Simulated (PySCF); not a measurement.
## Single-point calculation of TiH$_{4}$O$_{4}$

TiH$_{4}$O$_{4}$, SMILES O[Ti](O)(O)O, computed with M06-2X/def2-SVP, RKS (PySCF 2.14.0).

The geometry comes from this level: PBE0-D4/def2-TZVP.

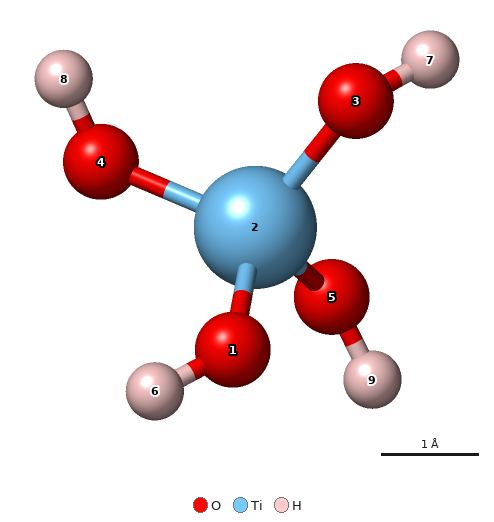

Fig. 1: The input geometry (ball-and-stick view, seen at a tilt; atoms are numbered from 1 in the order of the input). Sticks mark near contacts. Bond lengths as drawn: H–O 0.96 Å and O–Ti 1.80 Å.

**The input (run.py)**
```python
# O[Ti](O)(O)O
from pyscf import gto, dft

mol = gto.M(
    atom='''
O     -0.125250     1.268390    -1.272730
Ti     0.000070     0.000090    -0.000050
O      1.651710    -0.715310    -0.066120
O     -1.235630    -1.279200    -0.283830
O     -0.290490     0.726280     1.622320
H     -0.813470     1.413950    -1.922910
H      2.270980    -0.885970     0.644480
H     -1.123140    -2.176250    -0.600550
H     -0.334770     1.648010     1.879390
''',
    max_memory=1860,
    basis='def2-svp',
    verbose=4,
    spin=0,
    charge=0,
)

ks = dft.RKS(mol, xc='m06-2x')
ks.grids.level = 5
ks.conv_tol = 1e-10
ks.kernel()
if not ks.converged:
    ks = ks.newton().run(ks.mo_coeff, ks.mo_occ)

energy = ks.e_tot
print('E = %.10f Eh' % energy)
```

Machine: 1 thread of Arm Neoverse V2, 112 GiB of memory available, shared host.

Run as:
```bash
OMP_NUM_THREADS=1 python run.py
```

**The program's output**
```
PySCF version 2.14.0

[INPUT] num. atoms = 9
[INPUT] num. electrons = 58
[INPUT] charge = 0
[INPUT] spin (= nelec alpha-beta = 2S) = 0
[INPUT] symmetry False subgroup None
[INPUT] Mole.unit = angstrom
[INPUT] Symbol           X                Y                Z      unit          X                Y                Z       unit  Magmom
[INPUT]  1 O     -0.125250000000   1.268390000000  -1.272730000000 AA   -0.236688197102   2.396909719137  -2.405111130518 Bohr   0.0
[INPUT]  2 Ti     0.000070000000   0.000090000000  -0.000050000000 AA    0.000132280829   0.000170075351  -0.000094486306 Bohr   0.0
[INPUT]  3 O      1.651710000000  -0.715310000000  -0.066120000000 AA    3.121279537205  -1.351739994163  -0.124948691356 Bohr   0.0
[INPUT]  4 O     -1.235630000000  -1.279200000000  -0.283830000000 AA   -2.335002291296  -2.417337658544  -0.536360965935 Bohr   0.0
[INPUT]  5 O     -0.290490000000   0.726280000000   1.622320000000 AA   -0.548946541925   1.372470289749   3.065740486404 Bohr   0.0
[INPUT]  6 H     -0.813470000000   1.413950000000  -1.922910000000 AA   -1.537235510550   2.671978253829  -3.633773262187 Bohr   0.0
[INPUT]  7 H      2.270980000000  -0.885970000000   0.644480000000 AA    4.291530234365  -1.674240654581   1.217890692760 Bohr   0.0
[INPUT]  8 H     -1.123140000000  -2.176250000000  -0.600550000000 AA   -2.122426999544  -4.112516478585  -1.134875024108 Bohr   0.0
[INPUT]  9 H     -0.334770000000   1.648010000000   1.879390000000 AA   -0.632623614721   3.114287550544   3.551532381246 Bohr   0.0

nuclear repulsion = 327.335093291454
number of shells = 47
number of NR pGTOs = 197
number of NR cGTOs = 107
basis = def2-svp
ecp = {}

******** <class 'pyscf.dft.rks.RKS'> ********
method = RKS
initial guess = minao
damping factor = 0
level_shift factor = 0
DIIS = <class 'pyscf.scf.diis.CDIIS'>
diis_start_cycle = 1
diis_space = 8
diis_damp = 0
SCF conv_tol = 1e-10
SCF conv_tol_grad = None
SCF max_cycles = 50
direct_scf = True
direct_scf_tol = 1e-13
XC library pyscf.dft.libxc version 7.0.0
    S. Lehtola, C. Steigemann, M. J.T. Oliveira, and M. A.L. Marques.,  SoftwareX 7, 1–5 (2018)
XC functionals = m06-2x
    Y. Zhao and D. G. Truhlar.,  Theor. Chem. Acc. 120, 215 (2008)
    Y. Zhao and D. G. Truhlar.,  Theor. Chem. Acc. 120, 215 (2008)
radial grids:
    Treutler-Ahlrichs [JCP 102, 346 (1995); DOI:10.1063/1.469408] (M4) radial grids

becke partition: Becke, JCP 88, 2547 (1988); DOI:10.1063/1.454033
pruning grids: <function nwchem_prune>
grids dens level: 5
symmetrized grids: False
atomic radii adjust function: <function treutler_atomic_radii_adjust>
small_rho_cutoff = 0
Set gradient conv threshold to 1e-05
Initial guess from minao.
tot grids = 311352
init E= -1152.2127750434
  HOMO = -0.490672813517678  LUMO = -0.0739990089346145  gap/eV = 11.33827
cycle= 1 E= -1151.9745222781  delta_E= 0.238  |g|= 1.51  |ddm|= 3.23
  HOMO = -0.234748139726201  LUMO = -0.127586112008675  gap/eV = 2.91603
cycle= 2 E= -1148.49595489871  delta_E= 3.48  |g|= 4.88  |ddm|=  3.1
  HOMO = -0.299691048991512  LUMO = 0.00969004952081232  gap/eV = 8.41869
cycle= 3 E= -1152.40559811922  delta_E= -3.91  |g|= 0.551  |ddm|=  2.2
  HOMO = -0.387399693769553  LUMO = -0.0356777420746335  gap/eV = 9.57084
cycle= 4 E= -1152.45745849584  delta_E= -0.0519  |g|= 0.157  |ddm|= 0.477
  HOMO = -0.379036880334383  LUMO = 0.00132368103627467  gap/eV = 10.35014
cycle= 5 E= -1152.46371309515  delta_E= -0.00625  |g|= 0.00921  |ddm|= 0.111
  HOMO = -0.379214045972987  LUMO = 0.00133337307116577  gap/eV = 10.35522
cycle= 6 E= -1152.46374401359  delta_E= -3.09e-05  |g|= 0.00202  |ddm|= 0.0108
  HOMO = -0.379394160167347  LUMO = 0.00129652155236526  gap/eV = 10.35912
cycle= 7 E= -1152.46374763186  delta_E= -3.62e-06  |g|= 0.000588  |ddm|= 0.00418
  HOMO = -0.37940316593533  LUMO = 0.00129612173936389  gap/eV = 10.35936
cycle= 8 E= -1152.46374794423  delta_E= -3.12e-07  |g|= 0.000287  |ddm|= 0.00144
  HOMO = -0.379401282849869  LUMO = 0.00129634200045903  gap/eV = 10.35931
cycle= 9 E= -1152.46374796566  delta_E= -2.14e-08  |g|= 0.000114  |ddm|= 0.000297
  HOMO = -0.379407117214039  LUMO = 0.00129666150527807  gap/eV = 10.35948
cycle= 10 E= -1152.46374797112  delta_E= -5.46e-09  |g|= 1.17e-05  |ddm|= 0.000176
  HOMO = -0.379406865146823  LUMO = 0.00129682119467711  gap/eV = 10.35947
cycle= 11 E= -1152.46374797128  delta_E= -1.64e-10  |g|= 2.82e-06  |ddm|= 3.29e-05
  HOMO = -0.379406866435885  LUMO = 0.00129681112266544  gap/eV = 10.35947
cycle= 12 E= -1152.46374797129  delta_E= -7.05e-12  |g|= 1.56e-06  |ddm|= 8.01e-06
  HOMO = -0.379407173168419  LUMO = 0.00129679690114903  gap/eV = 10.35948
```

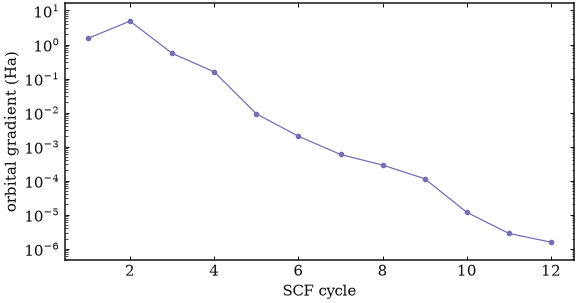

Fig. 2: Convergence of the self-consistent field: orbital gradient against the SCF cycle. The residual comes down, with one marked jump up, by a factor of about 3, at step 2.

```
Extra cycle  E= -1152.4637479713  delta_E= -1.34e-11  |g|= 2.01e-06  |ddm|= 2.56e-06
converged SCF energy = -1152.4637479713
E = -1152.4637479713 Eh
```

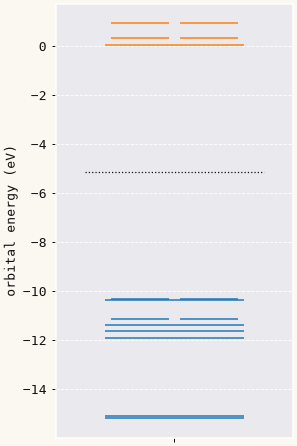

Fig. 3: Orbital energies near the frontier; the dotted line parts filled from empty levels, and levels within 0.02 eV of each other stand side by side. Highest filled −10.32 eV, lowest empty 0.04 eV, 10.36 eV apart.

**Key numbers**

```json
{"quantity": "outcome", "value": "converged"}
{"quantity": "total energy", "value": "−1152.463748 hartree"}
{"quantity": "basis functions", "value": "107"}
{"quantity": "HOMO", "value": "−10.32 eV"}
{"quantity": "LUMO", "value": "0.04 eV"}
{"quantity": "dipole moment", "value": "0.00 D"}
{"quantity": "wall time", "value": "67 s"}
{"quantity": "peak memory", "value": "0.59 GiB"}
```
